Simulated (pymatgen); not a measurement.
# Simulated X-ray powder pattern of CaCrO₃

CaCrO₃, orthorhombic, space group Pnma (No. 62); a = 5.472 Å, b = 7.549 Å and c = 5.333 Å (computed by DFT). The X-ray powder pattern was calculated from the crystal structure from 10° to 55° for Cu Kα radiation (1.5418 Å) (kinematic theory, neutral, spherical atoms, B factors of 1.4 to 2.0 Å²). Lines under 0.5 % of the strongest are left out.

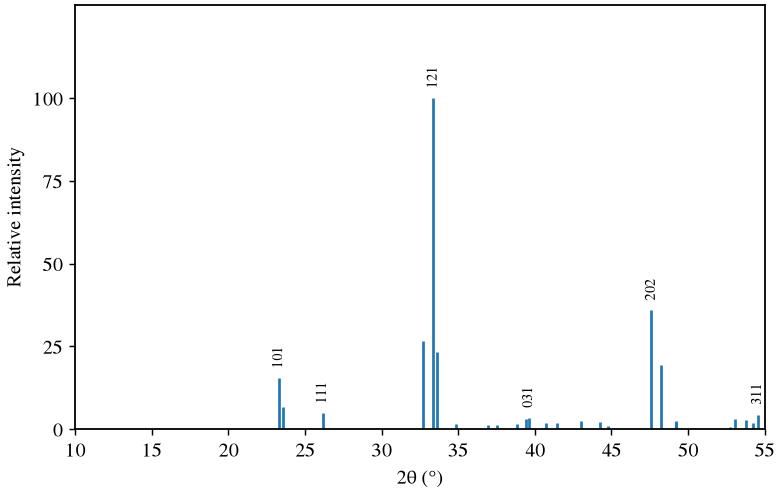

(121) dominates at 2θ = 33.38° (d = 2.685 Å). The next strongest, (202) at 47.62°, reaches 36 % of it. The first line, (101) at 23.29°, comes from the widest-spaced planes that reflect noticeably, 3.819 Å apart.

The nine strongest lines:

| 2θ (°) | d (Å) | hkl | planes | relative intensity |
| --- | --- | --- | --- | --- |
| 23.29 | 3.819 | 101 | 4 | 15 |
| 23.57 | 3.774 | 020 | 2 | 7 |
| 26.15 | 3.408 | 111 | 8 | 5 |
| 32.73 | 2.736 | 200 | 2 | 27 |
| 33.38 | 2.685 | 121 | 8 | 100 |
| 33.61 | 2.667 | 002 | 2 | 23 |
| 47.62 | 1.910 | 202 | 4 | 36 |
| 48.22 | 1.887 | 040 | 2 | 19 |
| 54.54 | 1.683 | 311 | 8 | 4 |

The run (pymatgen, X-ray powder pattern, CaCrO3) took 1.4 s on 1 thread of Arm Neoverse V1, shared host.
